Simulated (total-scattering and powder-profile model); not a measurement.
# A simulated diffractometer scan of TiAu

TiAu, orthorhombic, space group Pmma (No. 51), a = 4.615 Å, b = 2.955 Å and c = 4.948 Å (computed by DFT). The scan is simulated, not measured: kinematic lines for Cu Kα₁ and Kα₂ radiation, an instrument's peak width, crystallites of 60 nm and a microstrain of 0.1 %, a background and counting noise; each point is the mean of nine steps.

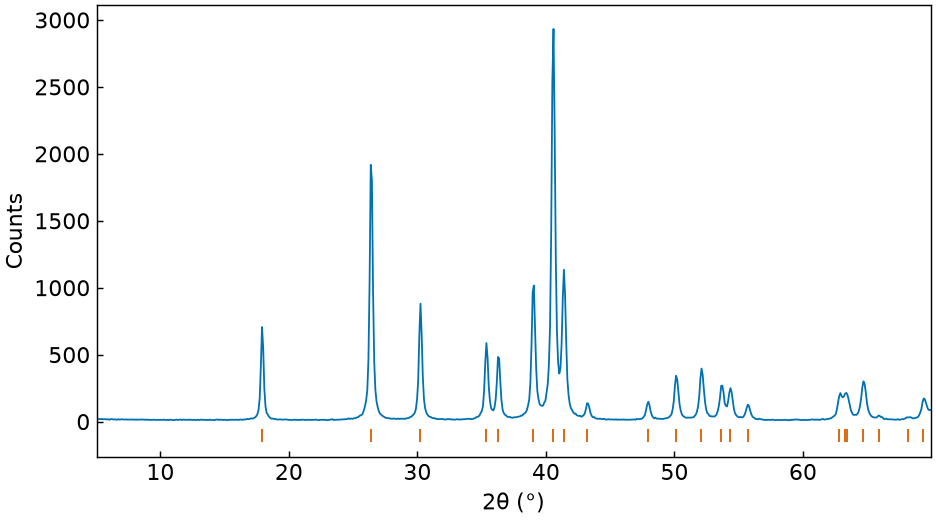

The ticks mark the lines that reach 0.4 % of the strongest. Of the 20 that reach 3 % of the strongest, 19 form maxima of their own and one merges with a neighbour. The highest peak, at 40.57°, is (111) with d = 2.223 Å. Kα₂ sets a second peak of half the height beside each line, 0.18° higher for (013) at 64.7°, where a line is 0.35° wide, so that the two merge.
